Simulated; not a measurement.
## Geometry relaxation, with input and output: Ge5H3 (part 1 of 2)

Ge5H3 (slab, 8 atoms in the cell), computed with DFT RPBE, scalar-relativistic, plane waves, PAW, no spin polarisation.

The structure derives from an entry of the Crystallography Open Database. The input holds or restrains some coordinates. Forces given for the steps count only the free coordinates.

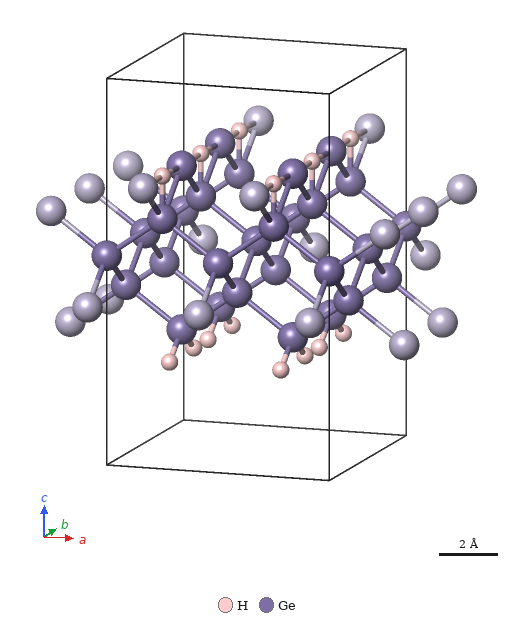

Fig. 1: The starting structure (ball-and-stick view of the 2 × 2 repeat of the cell, with the vacuum cut short, seen slightly off an axis; neighbours outside the cell are drawn fainter). An atom can appear more than once, as a periodic image.

Input file
```yaml
crystal:
  lattice:
    - [4.1116014166, 0.0, 0.0]
    - [0.0, 4.1116014166, 0.0]
    - [0.0, 0.0, 25.7269744864]
  atoms:
    - { symbol: H, position: [0.5, 0.8137633903, 0.3303925226] }
    - { symbol: H, position: [0.5, 0.1862366097, 0.3303925226] }
    - { symbol: Ge, position: [0.5, 0.5, 0.3658530467] }
    - { symbol: Ge, position: [0.0, 0.5, 0.4223568002] }
    - { symbol: Ge, position: [0.0, 0.0, 0.4783963014] }
    - { symbol: Ge, position: [0.5, 0.0, 0.5349394988] }
    - { symbol: Ge, position: [0.5, 0.5, 0.5926821143] }
    - { symbol: H, position: [0.5, 0.0, 0.5942369026] }
basis:
  ecutwfc: 420
kpoints:
  mp_grid: { grid: [7, 7, 1] }
hamiltonian:
  xc: rpbe
scf:
  occupations: { method: gaussian, width: 0.1 }
output:
  forces: true
  eigenvalues: true
  write_density: true
  write_potential: true
  elf: true
  volumetric_format: npy
relax:
  adjacent_minimum: "off"
  f_tol: 0.03
  max_steps: 70
  constraints: [{ sites: [0, 1, 2, 3] }]
efield:
  axis: 3
  dipole_correction: true
```

Run on 1 thread of Intel Xeon @ 2.50GHz (Skylake/Cascade Lake), 189 GiB of memory available, shared host.

Launch command:
```bash
dft run input.yaml --threads 1 --pin off --max-ram 2560MiB --backend cpu --events-out ev --progress --plain --runs-dir out
```

Log
```
Engine: dft, x86_64-unknown-linux-gnu
Pseudopotentials: kind: paw
Pseudopotential: H, paw, valence charge 1, recommended cutoff 420 eV (normal), H.paw
Pseudopotential: Ge, paw, valence charge 14, recommended cutoff 420 eV (normal), Ge.paw
Functional definition: RPBE
  parameter kappa = 0.804
  parameter beta = 0.06672455060314922
  exchange = rpbe_x(kappa = kappa, mu = beta*pi^2/3)
  correlation = pbe_c(beta = beta)
Crystal: 8 atoms, lattice volume = 434.921 Å³
Basis set: ecut = 420 eV, 8469 PW (Γ), exchange–correlation on 60×60×360 points (8 copies of the dense FFT grid, shifted against one another)
Bands: 45, of which v1, the nominal top of the filled ones, is band 37 counted from 1 (36 counted from 0)
Symmetry: 4 space group operations
Space group: Pmm2 (ITA 25), of the structure as read, at distance tolerance 7.6e-5 Å
k-points: 16 of 49
Non-local potential: H, projectors of the file, l = 0: 2, l = 1: 1
Non-local potential: Ge, projectors of the file, l = 0: 2, l = 1: 2, l = 2: 3, l = 3: 1
PAW form: soft (Blöchl's): semilocal exchange-correlation on the pseudo side does not see the compensation charge
PAW frozen core: Ge, regenerated for the run's functional, and the local potential with it (the file was generated under x = pbe(κ = 0.804, μ = 0.2195149727645171), c = pbe(β = 0.06672455060314922))
PAW one-centre angular grid: H, 110 points (default); XC on 64 Gauss nodes
PAW one-centre angular grid: Ge, 590 points (default); XC on 64 Gauss nodes
Initial density: superposition of atomic densities (neutral atoms: chi_scale 0, normalization atom), corrected by the library's trained network
Initial wavefunctions: pseudopotential atomic-orbital guess
Functional: x = rpbe, c = pbe(β = 0.06672455060314922)
SCF iter   1: F=—  HF=-21548.276306 eV  |F-HF|=—  |Δ(HF+E_count)|=         —  Δρ=2.51e-3  dr2=5.45e-2  ethr=1.77e-3  p=-0.048 e·Å  D=-2.02e-2 V/Å  ΔV_dip=0.52 eV  dr2_dipole=3.64e-3  V_vac-E_F(+/−)=4.68/4.16 eV  ⟨swp⟩=7.4  Hψ=2889  notcnv=0  defer=1
efield: sawtooth ramp at fractional position 0.9123 (placed from the atoms, in the widest stretch of the axis that holds none; the zero of the levels goes with the place), width 0.1000; the density the first Hamiltonian is built on has a dipole p = -0.048 e·Å; the dipole correction subtracts the counter field D = -2.02e-2 V/Å, which shifts the + side's vacuum level by +0.52 eV against the − side's; the planar-averaged density in the ramp window peaks in size at 1.0e-5 e/Å³
preconditioner: auto → LDOS  [insulator: Δε(μ)=0.273 eV  Ē_g=21.685 eV  σ=0.100 eV  W_gap=0.76  n_scr=60 (ndim 8)  ℏωp=15.2 eV  f_vac=0.640  D(μ)=1.29/eV (n_scr^D=6)  ε∞_Penn≈1.5  β→1.0]
SCF iter   2: F=—  HF=-21548.280883 eV  |F-HF|=—  |Δ(HF+E_count)|=   4.58e-3  Δρ=1.78e-3  dr2=4.94e-2  ethr=7.46e-5  p=-0.066 e·Å  D=-2.73e-2 V/Å  ΔV_dip=0.70 eV  dr2_dipole=5.31e-3  V_vac-E_F(+/−)=4.83/4.13 eV  ⟨swp⟩=2.2  Hψ=1533  notcnv=0  defer=42
SCF iter   3: F=—  HF=-21548.269032 eV  |F-HF|=—  |Δ(HF+E_count)|=   1.19e-2  Δρ=2.89e-4  dr2=9.07e-4  ethr=6.76e-5  p=-0.068 e·Å  D=-2.81e-2 V/Å  ΔV_dip=0.72 eV  dr2_dipole=4.37e-5  V_vac-E_F(+/−)=4.80/4.08 eV  ⟨swp⟩=2.1  Hψ=1351  notcnv=0  defer=42
SCF iter   4: F=—  HF=-21548.269269 eV  |F-HF|=—  |Δ(HF+E_count)|=   2.37e-4  Δρ=1.21e-4  dr2=7.88e-5  ethr=1.24e-6  p=-0.070 e·Å  D=-2.90e-2 V/Å  ΔV_dip=0.74 eV  dr2_dipole=1.22e-7  V_vac-E_F(+/−)=4.81/4.06 eV  ⟨swp⟩=2.0  Hψ=1302  notcnv=0  defer=41
iter 5 did not close the SCF: its close was put off for the readings that it lacked (scf_convergence_deferred on its scf_iter line)
SCF iter   5: F=-21548.269282 eV  HF=-21548.269267 eV  |F-HF|=1.50e-5  |Δ(HF+E_count)|=   1.99e-6  Δρ=4.18e-5  dr2=1.09e-5  ethr=1.08e-7  p=-0.069 e·Å  D=-2.89e-2 V/Å  ΔV_dip=0.74 eV  dr2_dipole=5.35e-8  V_vac-E_F(+/−)=4.81/4.06 eV  ⟨swp⟩=2.0  Hψ=1264  notcnv=0  defer=41
SCF iter   6: F=-21548.269285 eV  HF=-21548.269284 eV  |F-HF|=1.18e-6  |Δ(HF+E_count)|=   1.67e-5  Δρ=1.72e-5  dr2=3.27e-6  ethr=1.50e-8  p=-0.069 e·Å  D=-2.89e-2 V/Å  ΔV_dip=0.74 eV  dr2_dipole=7.97e-10  V_vac-E_F(+/−)=4.81/4.06 eV  ⟨swp⟩=16.2  Hψ=6023  notcnv=0
SCF 1 converged in 6 iterations: F = -21548.269285 eV  dr2 = 3.27e-6
  greatest PAW one-centre occupation: 0.998 electrons in one spin orbital (limit 2), on the Ge atom at site 6 (counted from 0), in its partial waves of l = 2
relax step   1: F+E_penalty+E_count = -21548.26928496 eV  Δ(F+E_penalty+E_count) = +0.000e0 eV  max|allowed force component| = 2.826e0 eV/Å  Δτ_max = 0.0000 Å  (6 SCF iters, dr2 threshold 2.25e-5 eV, accepted)
Initial density: handed on by an earlier stage of this run
Initial wavefunctions: those handed on with the density
iter 1 solved again at ethr=8.97e-5 eV; its pass at ethr=3.10e-3 eV (dr2=6.54e-2 eV) is discarded
SCF iter   1: F=—  HF=-21548.513310 eV  |F-HF|=—  |Δ(HF+E_count)|=         —  Δρ=3.32e-3  dr2=6.57e-2  ethr=8.97e-5  p=-0.069 e·Å  D=-2.89e-2 V/Å  ΔV_dip=0.74 eV  dr2_dipole=9.64e-3  V_vac-E_F(+/−)=4.68/3.94 eV  ⟨swp⟩=1.0  Hψ=2484  notcnv=0  defer=25
efield: sawtooth ramp at fractional position 0.9123 (handed on by an earlier solve), width 0.1000; the density the first Hamiltonian is built on has a dipole p = -0.069 e·Å; the dipole correction subtracts the counter field D = -2.89e-2 V/Å, which shifts the + side's vacuum level by +0.74 eV against the − side's; the planar-averaged density in the ramp window peaks in size at 1.1e-5 e/Å³
preconditioner: auto → LDOS  [insulator: Δε(μ)=0.164 eV  Ē_g=21.572 eV  σ=0.100 eV  W_gap=0.66  n_scr=60 (ndim 8)  ℏωp=15.2 eV  f_vac=0.636  D(μ)=1.38/eV (n_scr^D=6)  ε∞_Penn≈1.5  β→1.0]
SCF iter   2: F=—  HF=-21548.509965 eV  |F-HF|=—  |Δ(HF+E_count)|=   3.35e-3  Δρ=1.45e-3  dr2=2.65e-2  ethr=8.97e-5  p=-0.042 e·Å  D=-1.76e-2 V/Å  ΔV_dip=0.45 eV  dr2_dipole=5.33e-3  V_vac-E_F(+/−)=4.52/4.07 eV  ⟨swp⟩=2.2  Hψ=1169  notcnv=0  defer=25
SCF iter   3: F=—  HF=-21548.505703 eV  |F-HF|=—  |Δ(HF+E_count)|=   4.26e-3  Δρ=3.27e-4  dr2=1.29e-3  ethr=3.62e-5  p=-0.055 e·Å  D=-2.31e-2 V/Å  ΔV_dip=0.59 eV  dr2_dipole=1.18e-4  V_vac-E_F(+/−)=4.60/4.01 eV  ⟨swp⟩=2.0  Hψ=1078  notcnv=0  defer=39
SCF iter   4: F=—  HF=-21548.505734 eV  |F-HF|=—  |Δ(HF+E_count)|=   3.16e-5  Δρ=1.50e-4  dr2=2.21e-4  ethr=1.77e-6  p=-0.056 e·Å  D=-2.32e-2 V/Å  ΔV_dip=0.60 eV  dr2_dipole=3.85e-5  V_vac-E_F(+/−)=4.60/4.00 eV  ⟨swp⟩=2.0  Hψ=1216  notcnv=0  defer=38
SCF iter   5: F=-21548.505719 eV  HF=-21548.505732 eV  |F-HF|=1.34e-5  |Δ(HF+E_count)|=   2.28e-6  Δρ=6.22e-5  dr2=4.92e-5  ethr=1.37e-7  p=-0.054 e·Å  D=-2.25e-2 V/Å  ΔV_dip=0.58 eV  dr2_dipole=1.85e-7  V_vac-E_F(+/−)=4.60/4.02 eV  ⟨swp⟩=16.2  Hψ=6551  notcnv=0
SCF 2 converged in 5 iterations: F = -21548.505719 eV  dr2 = 4.92e-5
relax step   2: F+E_penalty+E_count = -21548.50571883 eV  Δ(F+E_penalty+E_count) = -2.364e-1 eV  max|allowed force component| = 6.408e-1 eV/Å  Δτ_max = 0.1944 Å  (5 SCF iters, dr2 threshold 1.00e-4 eV, accepted)
SCF iter   1: F=—  HF=-21548.531533 eV  |F-HF|=—  |Δ(HF+E_count)|=         —  Δρ=1.51e-3  dr2=9.36e-3  ethr=9.53e-5  p=-0.054 e·Å  D=-2.25e-2 V/Å  ΔV_dip=0.58 eV  dr2_dipole=3.83e-4  V_vac-E_F(+/−)=4.61/4.03 eV  ⟨swp⟩=2.6  Hψ=1563  notcnv=0  defer=49
efield: sawtooth ramp at fractional position 0.9123 (handed on by an earlier solve), width 0.1000; the density the first Hamiltonian is built on has a dipole p = -0.054 e·Å; the dipole correction subtracts the counter field D = -2.25e-2 V/Å, which shifts the + side's vacuum level by +0.58 eV against the − side's; the planar-averaged density in the ramp window peaks in size at 1.1e-5 e/Å³
preconditioner: auto → LDOS  [insulator: Δε(μ)=0.199 eV  Ē_g=21.576 eV  σ=0.100 eV  W_gap=0.70  n_scr=60 (ndim 8)  ℏωp=15.2 eV  f_vac=0.635  D(μ)=1.23/eV (n_scr^D=4)  ε∞_Penn≈1.5  β→1.0]
SCF iter   2: F=—  HF=-21548.531082 eV  |F-HF|=—  |Δ(HF+E_count)|=   4.51e-4  Δρ=5.96e-4  dr2=5.46e-3  ethr=1.28e-5  p=-0.062 e·Å  D=-2.57e-2 V/Å  ΔV_dip=0.66 eV  dr2_dipole=1.76e-4  V_vac-E_F(+/−)=4.67/4.01 eV  ⟨swp⟩=2.1  Hψ=1193  notcnv=0  defer=44
SCF iter   3: F=—  HF=-21548.530025 eV  |F-HF|=—  |Δ(HF+E_count)|=   1.06e-3  Δρ=2.27e-4  dr2=1.01e-3  ethr=7.47e-6  p=-0.058 e·Å  D=-2.39e-2 V/Å  ΔV_dip=0.62 eV  dr2_dipole=3.75e-6  V_vac-E_F(+/−)=4.62/4.00 eV  ⟨swp⟩=2.0  Hψ=1184  notcnv=0  defer=44
SCF iter   4: F=—  HF=-21548.529808 eV  |F-HF|=—  |Δ(HF+E_count)|=   2.17e-4  Δρ=5.31e-5  dr2=2.87e-5  ethr=1.39e-6  p=-0.057 e·Å  D=-2.37e-2 V/Å  ΔV_dip=0.61 eV  dr2_dipole=3.40e-6  V_vac-E_F(+/−)=4.63/4.02 eV  ⟨swp⟩=2.0  Hψ=1182  notcnv=0  defer=44
SCF iter   5: F=-21548.529806 eV  HF=-21548.529807 eV  |F-HF|=1.35e-6  |Δ(HF+E_count)|=   1.02e-6  Δρ=2.07e-5  dr2=5.04e-6  ethr=3.52e-8  p=-0.058 e·Å  D=-2.40e-2 V/Å  ΔV_dip=0.62 eV  dr2_dipole=6.00e-7  V_vac-E_F(+/−)=4.63/4.01 eV  ⟨swp⟩=18.1  Hψ=6915  notcnv=0
SCF 3 converged in 5 iterations: F = -21548.529806 eV  dr2 = 5.04e-6
relax step   3: F+E_penalty+E_count = -21548.52980551 eV  Δ(F+E_penalty+E_count) = -2.409e-2 eV  max|allowed force component| = 1.657e-1 eV/Å  Δτ_max = 0.0664 Å  (5 SCF iters, dr2 threshold 2.57e-5 eV, accepted)
SCF iter   1: F=—  HF=-21548.532635 eV  |F-HF|=—  |Δ(HF+E_count)|=         —  Δρ=8.08e-4  dr2=2.62e-3  ethr=4.50e-5  p=-0.058 e·Å  D=-2.40e-2 V/Å  ΔV_dip=0.62 eV  dr2_dipole=1.02e-4  V_vac-E_F(+/−)=4.64/4.02 eV  ⟨swp⟩=2.1  Hψ=1253  notcnv=0  defer=43
efield: sawtooth ramp at fractional position 0.9123 (handed on by an earlier solve), width 0.1000; the density the first Hamiltonian is built on has a dipole p = -0.058 e·Å; the dipole correction subtracts the counter field D = -2.40e-2 V/Å, which shifts the + side's vacuum level by +0.62 eV against the − side's; the planar-averaged density in the ramp window peaks in size at 1.0e-5 e/Å³
preconditioner: auto → LDOS  [insulator: Δε(μ)=0.213 eV  Ē_g=21.573 eV  σ=0.100 eV  W_gap=0.71  n_scr=60 (ndim 8)  ℏωp=15.2 eV  f_vac=0.635  D(μ)=1.20/eV (n_scr^D=4)  ε∞_Penn≈1.5  β→1.0]
SCF iter   2: F=—  HF=-21548.532499 eV  |F-HF|=—  |Δ(HF+E_count)|=   1.36e-4  Δρ=3.00e-4  dr2=1.64e-3  ethr=3.59e-6  p=-0.060 e·Å  D=-2.51e-2 V/Å  ΔV_dip=0.65 eV  dr2_dipole=3.11e-5  V_vac-E_F(+/−)=4.67/4.02 eV  ⟨swp⟩=2.0  Hψ=1033  notcnv=0  defer=44
SCF iter   3: F=—  HF=-21548.532431 eV  |F-HF|=—  |Δ(HF+E_count)|=   6.84e-5  Δρ=1.26e-4  dr2=4.15e-4  ethr=2.25e-6  p=-0.059 e·Å  D=-2.47e-2 V/Å  ΔV_dip=0.64 eV  dr2_dipole=3.56e-6  V_vac-E_F(+/−)=4.64/4.00 eV  ⟨swp⟩=2.0  Hψ=854  notcnv=0  defer=44
SCF iter   4: F=—  HF=-21548.532357 eV  |F-HF|=—  |Δ(HF+E_count)|=   7.42e-5  Δρ=3.25e-5  dr2=1.43e-5  ethr=5.68e-7  p=-0.059 e·Å  D=-2.43e-2 V/Å  ΔV_dip=0.63 eV  dr2_dipole=1.62e-6  V_vac-E_F(+/−)=4.64/4.02 eV  ⟨swp⟩=2.0  Hψ=772  notcnv=0  defer=44
SCF iter   5: F=-21548.532355 eV  HF=-21548.532355 eV  |F-HF|=7.80e-8  |Δ(HF+E_count)|=   1.54e-6  Δρ=9.11e-6  dr2=7.62e-7  ethr=2.35e-9  p=-0.059 e·Å  D=-2.45e-2 V/Å  ΔV_dip=0.63 eV  dr2_dipole=2.58e-8  V_vac-E_F(+/−)=4.64/4.01 eV  ⟨swp⟩=15.3  Hψ=5852  notcnv=0
SCF 4 converged in 5 iterations: F = -21548.532355 eV  dr2 = 7.62e-7
relax step   4: F+E_penalty+E_count = -21548.53235521 eV  Δ(F+E_penalty+E_count) = -2.550e-3 eV  max|allowed force component| = 1.965e-2 eV/Å  Δτ_max = 0.0377 Å  (5 SCF iters, dr2 threshold 1.72e-6 eV, accepted)
iter 1 solved again at ethr=1.04e-9 eV; its pass at ethr=3.10e-3 eV (dr2=7.61e-7 eV) is discarded
SCF iter   1: F=—  HF=-21548.532236 eV  |F-HF|=—  |Δ(HF+E_count)|=         —  Δρ=9.10e-6  dr2=7.60e-7  ethr=1.04e-9  p=-0.059 e·Å  D=-2.45e-2 V/Å  ΔV_dip=0.63 eV  dr2_dipole=2.63e-8  V_vac-E_F(+/−)=4.64/4.01 eV  ⟨swp⟩=1.0  Hψ=1824  notcnv=0
efield: sawtooth ramp at fractional position 0.9123 (handed on by an earlier solve), width 0.1000; the density the first Hamiltonian is built on has a dipole p = -0.059 e·Å; the dipole correction subtracts the counter field D = -2.45e-2 V/Å, which shifts the + side's vacuum level by +0.63 eV against the − side's; the planar-averaged density in the ramp window peaks in size at 1.0e-5 e/Å³
preconditioner: auto → LDOS  [insulator: Δε(μ)=0.212 eV  Ē_g=21.575 eV  σ=0.100 eV  W_gap=0.71  n_scr=60 (ndim 8)  ℏωp=15.2 eV  f_vac=0.635  D(μ)=1.20/eV (n_scr^D=4)  ε∞_Penn≈1.5  β→1.0]
SCF iter   2: F=—  HF=-21548.532356 eV  |F-HF|=—  |Δ(HF+E_count)|=   1.20e-4  Δρ=7.23e-6  dr2=1.81e-6  ethr=1.04e-9  p=-0.059 e·Å  D=-2.44e-2 V/Å  ΔV_dip=0.63 eV  dr2_dipole=1.42e-7  V_vac-E_F(+/−)=4.64/4.02 eV  ⟨swp⟩=2.5  Hψ=1161  notcnv=0
SCF iter   3: F=—  HF=-21548.532356 eV  |F-HF|=—  |Δ(HF+E_count)|=   2.73e-7  Δρ=2.35e-6  dr2=1.65e-7  ethr=1.04e-9  p=-0.059 e·Å  D=-2.45e-2 V/Å  ΔV_dip=0.63 eV  dr2_dipole=1.81e-8  V_vac-E_F(+/−)=4.64/4.01 eV  ⟨swp⟩=2.1  Hψ=948  notcnv=0
SCF iter   4: F=-21548.532356 eV  HF=-21548.532356 eV  |F-HF|=2.24e-9  |Δ(HF+E_count)|=   1.07e-8  Δρ=1.16e-6  dr2=1.27e-8  ethr=1.37e-10  p=-0.059 e·Å  D=-2.45e-2 V/Å  ΔV_dip=0.63 eV  dr2_dipole=1.51e-10  V_vac-E_F(+/−)=4.64/4.01 eV  ⟨swp⟩=11.3  Hψ=4549  notcnv=0
SCF 5 converged in 4 iterations: F = -21548.532356 eV  dr2 = 1.27e-8
relax step   5: F+E_penalty+E_count = -21548.53235567 eV  Δ(F+E_penalty+E_count) = -4.570e-7 eV  max|allowed force component| = 1.962e-2 eV/Å  Δτ_max = 0.0000 Å  (4 SCF iters, accepted)
```

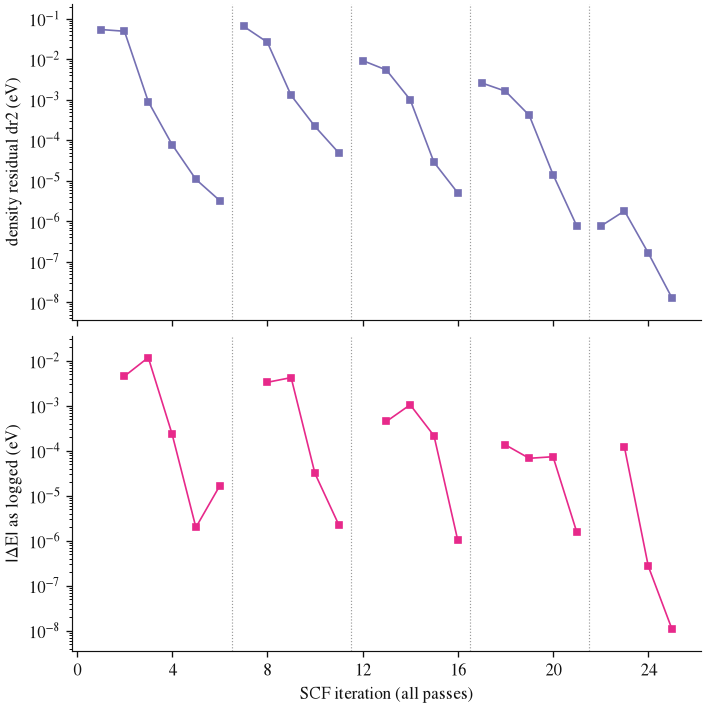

Fig. 2: Convergence of the self-consistent field: density residual dr2 and size of the energy change against the SCF iteration. The dotted lines part the SCF passes of the relaxation: geometry steps, rejected trials and re-solves on a re-selected basis. The 5 passes take 4 to 6 iterations each, 25 in all.

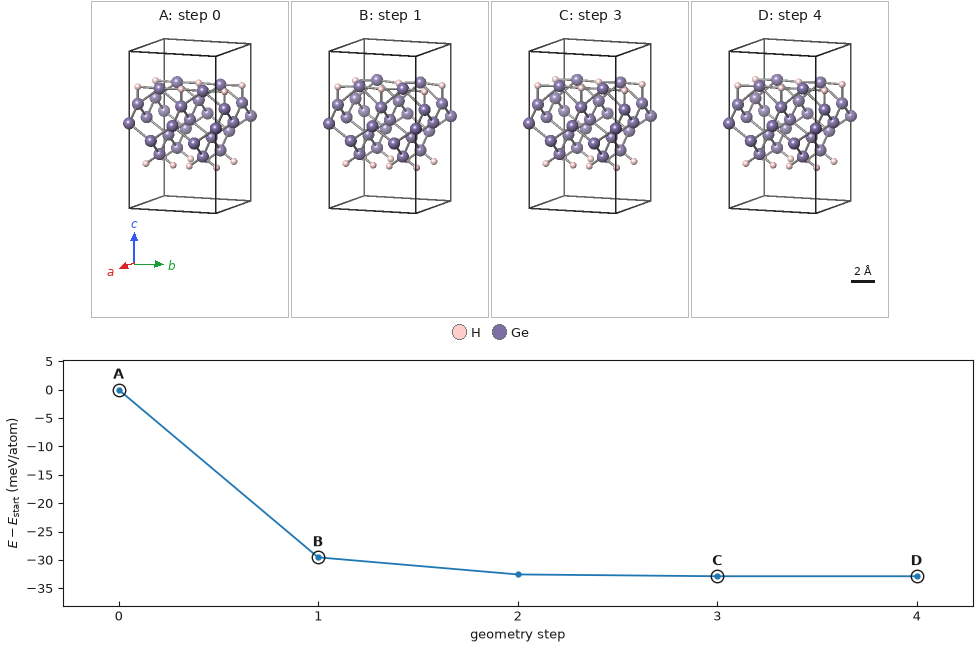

Fig. 3: Frames of the restrained relaxation (ball-and-stick view of the 2 × 2 repeat of the cell, with the vacuum cut short, seen slightly off an axis) above the curves, on which the letters mark them (the first geometry is step 0 here and step 1 in the log).

Run time: the RPBE relaxation behind this (8 atoms in its input) took 4.3 min of wall time on one thread of Intel Xeon at 2.5 GHz (Skylake/Cascade Lake). The machine was shared, so the time is rough. The program was a development build.
